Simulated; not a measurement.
# Heat capacity of cubic BN from its phonons

BN in the cubic space group F4̄3m, a = 3.580 Å. The phonons behind the curve were computed with LDA from the forces in 4 × 4 × 4 supercells with displaced atoms (a plane-wave cutoff of 420 eV and 12 × 12 × 12 k-points for the unit cell), at the computed lattice constants.

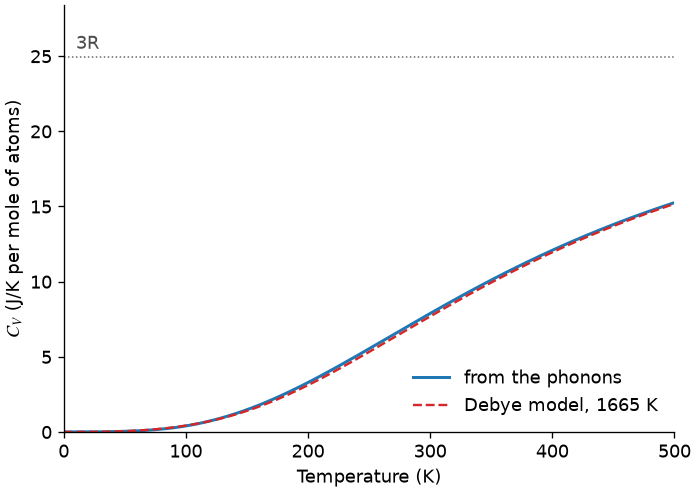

At 300 K the heat capacity is 7.9 J/K per mole of atoms, 32 % of the classical 3R = 24.9. It passes half of the classical value at 411 K. The highest phonon frequency is 1296 cm⁻¹, which corresponds to 1865 K: far below that temperature the stiffest modes are hardly excited. The dashed line is a Debye model with 1665 K, taken from the second moment of the spectrum. It departs most near 256 K, where it is 0.2 J/K lower than the sum over the computed modes. The calculation is harmonic and at constant volume, so a measured heat capacity at constant pressure lies somewhat higher at high temperature.

Cost of the run (finite-displacement phonons and thermal conductivity, LDA, BN, 2 atoms in the unit cell, k-mesh 12×12×12, cutoff 420 eV, supercell 4×4×4, third-order supercell 4×4×4, dense mesh 29×29×29): 2.6 min of wall time on 1 × NVIDIA GB200 (shared by up to 2 runs) with 18 threads of Arm Neoverse V2, shared host.
